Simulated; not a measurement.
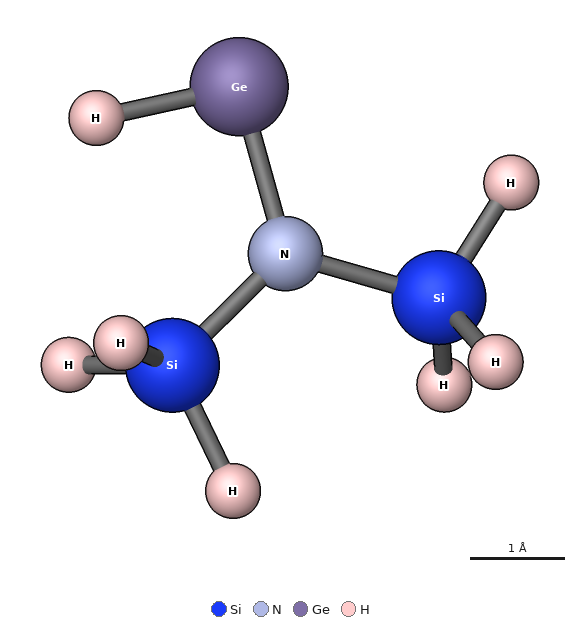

*The starting structure (ball-and-stick view, seen at a tilt). Sticks mark near contacts.*

## GeSi$_{2}$NH$_{7}$: molecular dynamics (part 1 of 2)

- system: GeSi$_{2}$NH$_{7}$
- method: UKS BLYP-d3bj/def2-SVP

The geometry comes from this level: PBE0-D4/def2-TZVP.

**What the program printed**
```
Functional definition: BLYP
  name "BLYP"
  cite "Becke, Phys. Rev. A 38, 3098 (1988) doi:10.1103/PhysRevA.38.3098"
  cite "Lee, Yang & Parr, Phys. Rev. B 37, 785 (1988) doi:10.1103/PhysRevB.37.785"
  parameter beta = 0.0042
  parameter a = 0.04918
  parameter b = 0.132
  parameter c = 0.2533
  parameter d = 0.349
  exchange = b88_x(beta = beta)
  correlation = lyp_c(a = a, b = b, c = c, d = d)
1321 factors; their error is unknown
mean field evaluation 1: about -73854.5792 eV, gradient 5.0e1 eV
mean field evaluation 2: about -73782.0500 eV, gradient 1.1e2 eV
mean field evaluation 4: about -73864.8793 eV, gradient 6.6e0 eV
mean field evaluation 8: about -73865.1836 eV, gradient 1.3e-1 eV
mean field evaluation 16: about -73865.0775 eV, gradient 1.2e-4 eV
mean field -73865.07750450 eV, -2714.4915307426 hartree, gradient 1.1e-5 eV, S^2 0.000000; 0 other end points of the search recorded, 0 dependent functions left out
the calculation of the forces begins
reference -73865.07789394 eV, -2714.4915450543 hartree; 37, 37 occupied and 80, 80 virtual orbitals, 1321 factors
md step     0: t =     0.00 fs  T =   909.1 K  F+E_penalty+E_count = -73865.77557309 eV  E_kin = 1.292600 eV  (31 SCF iters)
these checks for a lower state are left out or cut short: starts, cluster_reference, orbital_swaps, neighbouring_geometries, increment
1321 factors; their error is unknown
mean field -73864.96932243 eV, -2714.4875551250 hartree, gradient 2.5e-5 eV, S^2 0.000000; 0 other end points of the search recorded, 0 dependent functions left out
[... from here on the field's lines of each further geometry are left out, up to the last ...]
md step     1: t =     1.00 fs  T =   845.9 K  F+E_penalty+E_count = -73865.66977449 eV  E_kin = 1.202760 eV  (31 SCF iters, 3 dispersion substeps)
md step     2: t =     2.00 fs  T =   718.6 K  F+E_penalty+E_count = -73865.45603415 eV  E_kin = 1.021799 eV  (31 SCF iters, 3 dispersion substeps)
md step     3: t =     3.00 fs  T =   608.1 K  F+E_penalty+E_count = -73865.27129384 eV  E_kin = 0.864657 eV  (31 SCF iters, 3 dispersion substeps)
md step     4: t =     4.00 fs  T =   568.7 K  F+E_penalty+E_count = -73865.21035823 eV  E_kin = 0.808668 eV  (31 SCF iters, 3 dispersion substeps)
md step     5: t =     5.00 fs  T =   611.4 K  F+E_penalty+E_count = -73865.27571736 eV  E_kin = 0.869287 eV  (32 SCF iters, 3 dispersion substeps)
md step     6: t =     6.00 fs  T =   646.7 K  F+E_penalty+E_count = -73865.35255542 eV  E_kin = 0.919499 eV  (31 SCF iters, 3 dispersion substeps)
md step     7: t =     7.00 fs  T =   660.0 K  F+E_penalty+E_count = -73865.33664363 eV  E_kin = 0.938464 eV  (31 SCF iters, 3 dispersion substeps)
md step     8: t =     8.00 fs  T =   574.4 K  F+E_penalty+E_count = -73865.23869770 eV  E_kin = 0.816683 eV  (31 SCF iters, 3 dispersion substeps)
md step     9: t =     9.00 fs  T =   544.8 K  F+E_penalty+E_count = -73865.10359563 eV  E_kin = 0.774683 eV  (31 SCF iters, 3 dispersion substeps)
md step    10: t =    10.00 fs  T =   439.3 K  F+E_penalty+E_count = -73864.96880913 eV  E_kin = 0.624677 eV  (31 SCF iters, 3 dispersion substeps)
md step    11: t =    11.00 fs  T =   385.4 K  F+E_penalty+E_count = -73864.91090449 eV  E_kin = 0.547944 eV  (33 SCF iters, 3 dispersion substeps)
md step    12: t =    12.00 fs  T =   416.7 K  F+E_penalty+E_count = -73864.96954070 eV  E_kin = 0.592487 eV  (32 SCF iters, 3 dispersion substeps)
md step    13: t =    13.00 fs  T =   567.5 K  F+E_penalty+E_count = -73865.13750115 eV  E_kin = 0.806969 eV  (33 SCF iters, 3 dispersion substeps)
md step    14: t =    14.00 fs  T =   727.7 K  F+E_penalty+E_count = -73865.35072634 eV  E_kin = 1.034758 eV  (33 SCF iters, 3 dispersion substeps)
md step    15: t =    15.00 fs  T =   905.0 K  F+E_penalty+E_count = -73865.50077293 eV  E_kin = 1.286802 eV  (31 SCF iters, 3 dispersion substeps)
md step    16: t =    16.00 fs  T =   822.3 K  F+E_penalty+E_count = -73865.48963501 eV  E_kin = 1.169233 eV  (31 SCF iters, 3 dispersion substeps)
md step    17: t =    17.00 fs  T =   736.8 K  F+E_penalty+E_count = -73865.35349301 eV  E_kin = 1.047575 eV  (33 SCF iters, 3 dispersion substeps)
md step    18: t =    18.00 fs  T =   697.5 K  F+E_penalty+E_count = -73865.24229213 eV  E_kin = 0.991680 eV  (32 SCF iters, 3 dispersion substeps)
md step    19: t =    19.00 fs  T =   675.8 K  F+E_penalty+E_count = -73865.24342176 eV  E_kin = 0.960911 eV  (31 SCF iters, 3 dispersion substeps)
the calculation of the forces begins
reference -73864.65358148 eV, -2714.4759518590 hartree; 37, 37 occupied and 80, 80 virtual orbitals, 1321 factors
1321 factors; their error is unknown
mean field evaluation 192: about -73864.6532 eV, gradient 1.0e-2 eV
mean field -73864.65318715 eV, -2714.4759373674 hartree, gradient 1.6e-5 eV, S^2 0.000000; 1 other end points of the search recorded, 0 dependent functions left out
the calculation of the forces begins
reference -73864.65358148 eV, -2714.4759518590 hartree; 37, 37 occupied and 80, 80 virtual orbitals, 1321 factors
md step    20: t =    20.00 fs  T =   796.7 K  F+E_penalty+E_count = -73865.33889179 eV  E_kin = 1.132803 eV  (33 SCF iters, 3 dispersion substeps)
```

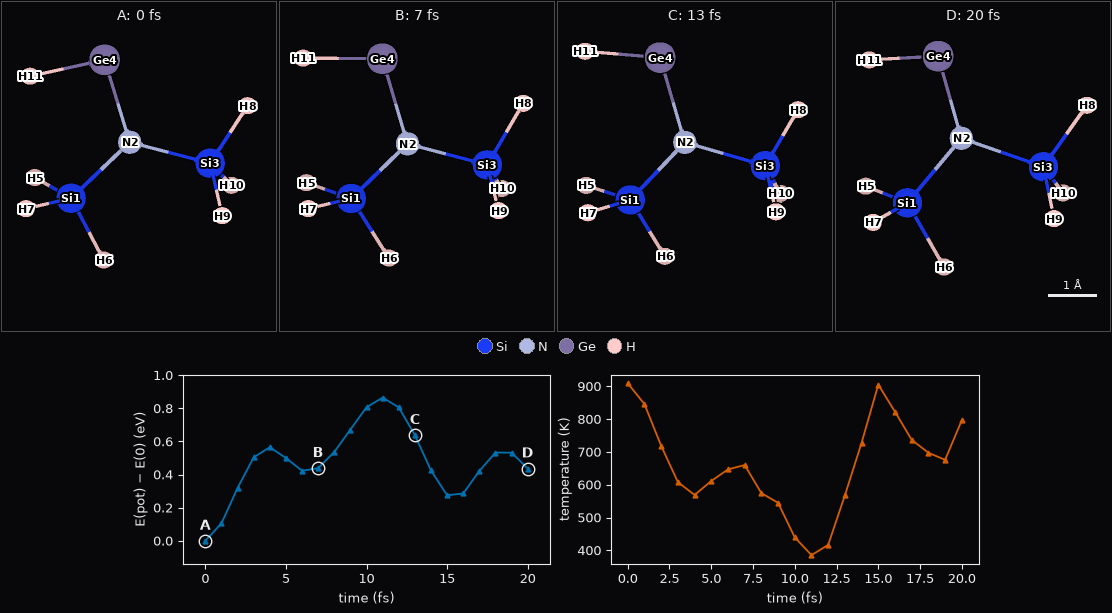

*Frames of the molecular dynamics (ball-and-stick, seen at a tilt) above the curves, on which the letters mark them.*

The trajectory kept here has 21 frames over 20 fs. The temperature starts at 909 K, ranges from 385 to 909 K and averages 652 K over the second half. The potential energy ends 0.437 eV above its first value. After an unweighted best fit of the last frame on the first, the root-mean-square displacement is 0.23 Å, and H11 has moved furthest (0.46 Å).

```
Total energy: -73865.33928613 eV, -2714.5011510399 hartree
Atom 0 at    -0.569835     1.127322    -0.672121 Å, force    -1.456123     0.848085     1.915325 eV/Å
Atom 1 at    -0.156126    -0.477987    -0.014483 Å, force     1.068557     0.705361     0.700369 eV/Å
Atom 2 at     0.928085    -0.333527     1.443017 Å, force     1.042533    -2.320715    -1.105388 eV/Å
Atom 3 at    -0.347000    -2.115185    -0.924507 Å, force     0.027880    -0.339262     0.309894 eV/Å
Atom 4 at    -2.087233     1.214258    -0.837465 Å, force     0.525480    -0.041508    -0.226685 eV/Å
Atom 5 at    -0.224096     2.313529     0.357474 Å, force    -0.162788    -1.146259    -0.653625 eV/Å
Atom 6 at     0.186756     1.476363    -1.833681 Å, force     0.572228     0.137283    -1.246692 eV/Å
Atom 7 at     1.302861    -1.836327     1.894789 Å, force    -0.297995     1.401594    -0.430725 eV/Å
Atom 8 at     2.199026     0.466444     1.223645 Å, force    -0.207704    -0.201362    -0.172271 eV/Å
Atom 9 at     0.229542     0.317909     2.482930 Å, force    -0.947289     0.744670     1.292977 eV/Å
Atom 10 at    -1.587664    -1.581627    -1.786072 Å, force    -0.164779     0.212112    -0.383179 eV/Å
Dipole moment:     0.065812     0.016807    -0.036487 e Å
```

**Trajectory as extended XYZ (Å, eV, eV/Å), 21 frames, from step=0 to step=20**
```
11
Properties=species:S:1:pos:R:3:forces:R:3 step=0 time_fs=0.0 energy=-73865.77557 temperature=909.1
Si   -0.5436    1.0235   -0.8380   -0.2422   0.7025  -0.3453
N    -0.0103   -0.4505   -0.0675   -0.0403  -0.1515  -0.0815
Si    0.8664   -0.4045    1.4349    0.3997  -0.0057   0.6818
Ge   -0.3929   -2.0714   -0.8804   -0.0376  -0.9632  -0.1576
H    -2.0220    1.0533   -0.9664   -0.2430   0.0241  -0.0149
H    -0.1178    2.1726    0.0126    0.0630   0.1950   0.1271
H     0.0714    1.1762   -2.1803    0.1044   0.0441  -0.2171
H     1.1724   -1.8047    1.8275    0.0571  -0.2081   0.0783
H     2.1341    0.3592    1.2865    0.2179   0.1319  -0.0169
H     0.0590    0.2465    2.5010   -0.1319   0.1124   0.1873
H    -1.1514   -1.3573   -2.1092   -0.1470   0.1185  -0.2412
11
Properties=species:S:1:pos:R:3:forces:R:3 step=1 time_fs=1.0 energy=-73865.66977 temperature=845.9
Si   -0.5425    1.0217   -0.8288   -0.5988   1.1623   0.7977
N    -0.0173   -0.4450   -0.0614   -0.1473  -0.5061  -0.2729
Si    0.8653   -0.4000    1.4340    1.1670  -0.9929  -0.0517
Ge   -0.3913   -2.0725   -0.8843   -0.0752  -0.8360  -0.1902
H    -2.0154    1.0741   -0.9892   -0.2970   0.0048   0.0489
H    -0.1082    2.1819    0.0579   -0.0935  -0.1626  -0.1800
H     0.0533    1.1730   -2.1187    0.6222   0.1797  -1.2237
H     1.1851   -1.8283    1.8136   -0.0747   0.1946   0.0215
H     2.1503    0.3276    1.2644    0.2116   0.1979   0.0211
H     0.0758    0.2308    2.4438   -0.7033   0.6260   1.0652
H    -1.2019   -1.3989   -2.1280   -0.0109   0.1325  -0.0359
11
Properties=species:S:1:pos:R:3:forces:R:3 step=2 time_fs=2.0 energy=-73865.45603 temperature=718.6
Si   -0.5412    1.0207   -0.8192   -0.9532   1.5477   1.6990
N    -0.0243   -0.4387   -0.0559   -0.2325  -0.8751  -0.4059
Si    0.8648   -0.3961    1.4332    2.0303  -1.8346  -0.7918
Ge   -0.3894   -2.0738   -0.8879   -0.1069  -0.7311  -0.2023
H    -2.0084    1.0992   -1.0119   -0.3375  -0.0264   0.0995
H    -0.1063    2.1885    0.1025   -0.1904  -0.4114  -0.4265
H     0.0460    1.1664   -2.0718    1.0674   0.3106  -2.0496
H     1.1986   -1.8530    1.7988   -0.1998   0.5648  -0.0151
H     2.1729    0.3021    1.2398    0.0559   0.1826   0.0890
H     0.0843    0.2199    2.3969   -1.2432   1.1127   1.8725
H    -1.2530   -1.4434   -2.1415    0.1098   0.1603   0.1313
11
Properties=species:S:1:pos:R:3:forces:R:3 step=3 time_fs=3.0 energy=-73865.27129 temperature=608.1
Si   -0.5399    1.0208   -0.8089   -1.1546   1.8671   2.0701
N    -0.0315   -0.4315   -0.0505   -0.2867  -1.2734  -0.4901
Si    0.8652   -0.3929    1.4329    2.6191  -2.3966  -1.2331
Ge   -0.3871   -2.0758   -0.8915   -0.1319  -0.6223  -0.1940
H    -2.0011    1.1218   -1.0317   -0.3655  -0.0517   0.1329
H    -0.1077    2.1866    0.1442   -0.2400  -0.5280  -0.5925
H     0.0505    1.1632   -2.0436    1.2958   0.3902  -2.4089
H     1.2115   -1.8776    1.7835   -0.3128   0.8867  -0.0303
H     2.1946    0.2803    1.2158   -0.1182   0.1583   0.1655
H     0.0823    0.2189    2.3670   -1.5191   1.3787   2.3164
H    -1.3010   -1.4868   -2.1502    0.2139   0.1910   0.2639
11
Properties=species:S:1:pos:R:3:forces:R:3 step=4 time_fs=4.0 energy=-73865.21036 temperature=568.7
Si   -0.5389    1.0214   -0.7982   -1.1148   2.1529   1.7796
N    -0.0390   -0.4234   -0.0444   -0.3049  -1.7016  -0.5444
Si    0.8671   -0.3897    1.4327    2.7120  -2.5626  -1.2164
Ge   -0.3848   -2.0780   -0.8955   -0.1547  -0.4990  -0.1739
H    -1.9943    1.1373   -1.0488   -0.3867  -0.0637   0.1534
H    -0.1104    2.1758    0.1787   -0.2563  -0.5263  -0.6758
H     0.0642    1.1638   -2.0365    1.2309   0.3981  -2.1774
H     1.2213   -1.8963    1.7670   -0.3951   1.1060  -0.0152
H     2.2126    0.2619    1.1969   -0.2423   0.1552   0.2275
H     0.0693    0.2306    2.3547   -1.3978   1.3234   2.2616
H    -1.3450   -1.5278   -2.1576    0.3098   0.2176   0.3809
11
Properties=species:S:1:pos:R:3:forces:R:3 step=5 time_fs=5.0 energy=-73865.27572 temperature=611.4
Si   -0.5387    1.0228   -0.7866   -0.9314   2.3849   0.8741
N    -0.0464   -0.4151   -0.0383   -0.2981  -2.1083  -0.5750
Si    0.8706   -0.3861    1.4317    2.2822  -2.3176  -0.7324
Ge   -0.3823   -2.0806   -0.8995   -0.1646  -0.3859  -0.1348
H    -1.9931    1.1472   -1.0620   -0.3207  -0.0743   0.1710
H    -0.1178    2.1585    0.2023   -0.2285  -0.4099  -0.6607
H     0.0867    1.1654   -2.0507    0.8848   0.3417  -1.4247
H     1.2303   -1.9039    1.7483   -0.4450   1.1944   0.0285
H     2.2256    0.2468    1.1834   -0.2962   0.1891   0.2653
H     0.0441    0.2525    2.3616   -0.8653   0.9383   1.7224
H    -1.3820   -1.5669   -2.1621    0.3827   0.2478   0.4663
11
Properties=species:S:1:pos:R:3:forces:R:3 step=6 time_fs=6.0 energy=-73865.35256 temperature=646.7
Si   -0.5394    1.0247   -0.7752   -0.6913   2.5412  -0.3136
N    -0.0533   -0.4075   -0.0316   -0.3053  -2.4660  -0.6205
Si    0.8743   -0.3826    1.4299    1.6291  -1.7936  -0.0405
Ge   -0.3801   -2.0835   -0.9032   -0.1597  -0.2922  -0.0756
H    -1.9972    1.1569   -1.0670   -0.1924  -0.0952   0.1696
H    -0.1318    2.1375    0.2178   -0.1547  -0.2095  -0.5660
H     0.1198    1.1673   -2.0812    0.3802   0.2559  -0.4314
H     1.2404   -1.8963    1.7297   -0.4681   1.1324   0.0962
H     2.2336    0.2376    1.1730   -0.3102   0.2383   0.2844
H     0.0120    0.2838    2.3828   -0.1591   0.4052   0.9808
H    -1.4156   -1.6043   -2.1602    0.4315   0.2836   0.5165
11
Properties=species:S:1:pos:R:3:forces:R:3 step=7 time_fs=7.0 energy=-73865.33664 temperature=660.0
Si   -0.5405    1.0264   -0.7641   -0.4869   2.5909  -1.4300
N    -0.0609   -0.4014   -0.0254   -0.2980  -2.7549  -0.6335
Si    0.8781   -0.3785    1.4275    0.9998  -1.1863   0.5683
Ge   -0.3783   -2.0865   -0.9060   -0.1623  -0.2242  -0.0301
H    -2.0013    1.1648   -1.0639   -0.0949  -0.1157   0.1391
H    -0.1518    2.1152    0.2273   -0.0401   0.0554  -0.3998
H     0.1579    1.1688   -2.1190   -0.1020   0.1839   0.4583
H     1.2485   -1.8765    1.7115   -0.4587   0.9404   0.1838
H     2.2393    0.2327    1.1629   -0.3135   0.2879   0.2923
H    -0.0195    0.3203    2.4124    0.4810  -0.0922   0.2940
H    -1.4478   -1.6396   -2.1552    0.4755   0.3147   0.5575
```

Time and hardware: a run of the calculation behind this (11 atoms in its input) needed 43 s (wall time) on 4 threads of Arm Neoverse V2. Command: `dft run in.yaml --threads 4 --pin off --events-out ev --progress --plain --max-ram 10444MiB`. The host was shared, and the program was a development build.
